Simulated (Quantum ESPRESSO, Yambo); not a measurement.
Related calculations, starting from InF3 (R-3c).

```xyz
8
Lattice="2.6021 1.5023 4.9075 -2.6021 1.5023 4.9075 0.0000 -3.0047 4.9075" Properties=species:S:1:pos:R:3 pbc="T T T"
In    0.0000    0.0000    7.3613
In    0.0000    0.0000    0.0000
F    -0.9219    1.4079    6.1344
F     1.6802    0.0945    6.1344
F     0.7583    1.5023    8.5881
F    -1.6802   -0.0945    8.5881
F     0.9219   -1.4079    8.5881
F    -0.7583   -1.5023    6.1344
```

The cell and positions are those that the Materials Project relaxed with its own functionals (PBE, PBE+U or r2SCAN), kept fixed.

G0W0 on LDA (4×4×4 mesh, Godby-Needs plasmon pole) with the bands raised and the other setting held. Program: Yambo 5.3.0.

| run | 1000 / bands | G0W0 gap (eV) |
| --- | --- | --- |
| 265 bands, screening to 88.4 eV | 3.774 | 7.598 |
| 201 bands, screening to 88.4 eV | 4.975 | 7.652 |
| 145 bands, screening to 88.4 eV | 6.897 | 7.769 |
| 69 bands, screening to 88.4 eV | 14.49 | 8.409 |
| 54 bands, screening to 88.4 eV | 18.52 | 8.992 |

Q: Fit the values against 1000 / bands by a straight line and predict the withheld run, 98 bands, screening to 88.4 eV (1000 / bands = 10.2). How good is the prediction?

Least squares: the means are x = 9.731 and y = 8.084 eV; Σ(x − x̄)(y − ȳ) = 15.36 and Σ(x − x̄)² = 166, so the slope is 0.09252.

G0W0: 7.184 +0.0925 x eV, with an r.m.s. residual of 0.077 eV. It predicts 8.128 eV; the run gave 8.023 eV, a miss of −0.105 eV, 8 % of the range of the series. The prediction is good.

With all rows in place the slope between neighbours lies between +0.04494 and +0.1449, so the series is no line and its intercept is not to be trusted; the two rows nearest to it give 7.429 eV.

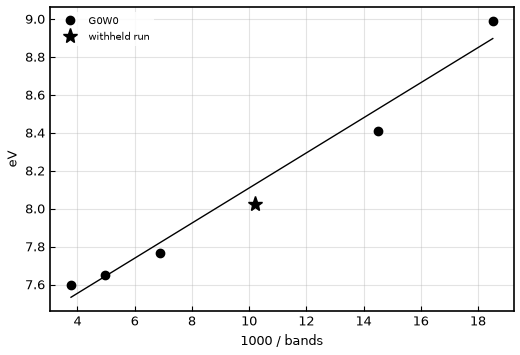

The fit and the withheld run.

Bands and cutoff are coupled, so one setting never gives the basis limit.

Limits: not at the basis limit; no spin-orbit coupling.

Measured cost of this study's runs, whether or not they are used above (LDA, InF3, 8 atoms, cutoff 80 Ry), on shared hosts:

| program | run | k-mesh | bands | hardware | wall time |
| --- | --- | --- | --- | --- | --- |
| Quantum ESPRESSO's pw.x | SCF | 6×6×6 | – | 8 MPI ranks of Arm Neoverse V2 | 37 s |
| Quantum ESPRESSO's pw.x | states at fixed density | 4×4×4 | 265 | 8 MPI ranks of Arm Neoverse V2 | 52 s |

Each time is that of one step. Some steps read the files of earlier runs, which need not all be listed here.

[Paths, hosts, dates, memory and timing lines, banners, echoed tables and standing remarks are left out of the program output.]

[Logs are printed without paths, hosts, clocks, repeated set-up lines and the standing remarks that a program may print on its own settings, such as how far it seeks lower states.]

[Runs of the session that timed out or met a known fault of the program may be left out.]

[Hosts, paths, dates, database ids (printed as entryN), source tags and the programs' standing remarks are cut or masked in the printed files.]

[This study's Quantum ESPRESSO runs used version 7.5.]
